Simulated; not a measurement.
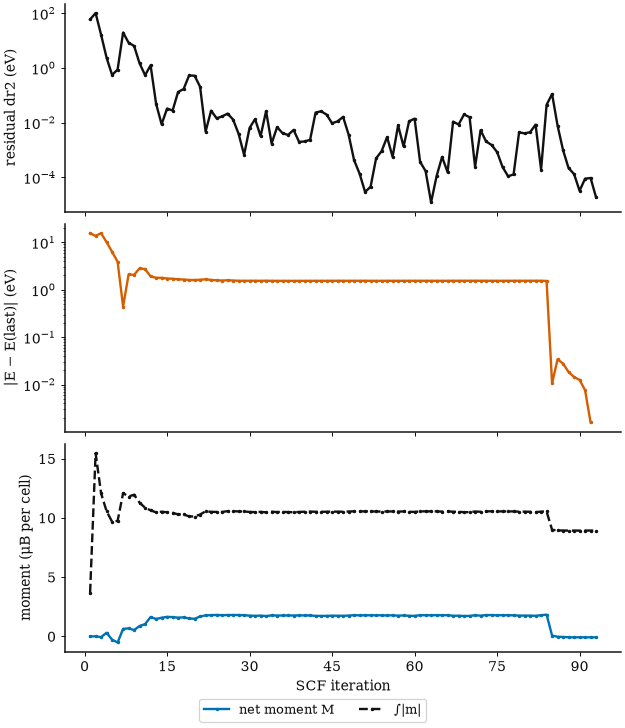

The plot shows the SCF iterations of a calculation: density residual dr2, distance of the Harris–Foulkes energy from its last value, magnetic moments. dr2 is the charge part; the magnetisation has a residual of its own.

- system: Pr (P6_3/mmc, 4 atoms in the cell)
- method: unnamed code, DFT, PBE+U, PAW, plane waves, scalar-relativistic; cutoff 420 eV, 5×5×8 k-mesh, Gaussian smearing of 0.1 eV, collinear spins, U = 6.8 eV on Pr f
Setting under test: opposed moments ↑↓↑↓, no search for lower states.

**Was self-consistency reached?**

It did not finish: the time limit cut it off after 93 iterations. The residual goes from 60 at the first step to 1.8 × 10⁻⁵ at the last. After iteration 83 the program gave up density mixing and went on by direct minimisation of the free energy. The program keeps the magnetisation out of the quasi-Newton mixer until iteration 9 and then restarts the mixer with it. From the first spectrum the program read the system as a metal and chose the Kerker preconditioner.

**What happens to the magnetisation?**

The net moment goes from 0.0 to −0.1 μB per cell, with excursions between −0.5 and 1.8 on the way, though in an unconverged run this needn't be final.

The run behind this (4 atoms in its input) was stopped at its time limit after 15 min of wall time on 2 threads of Arm Neoverse V2, with a peak memory of 2.5 GiB. The command was `dft run input.yaml --threads 2 --pin off --max-ram 5120MiB --backend cpu --events-out ev --progress --plain --runs-dir out`. The host was shared, and the program was a development build.
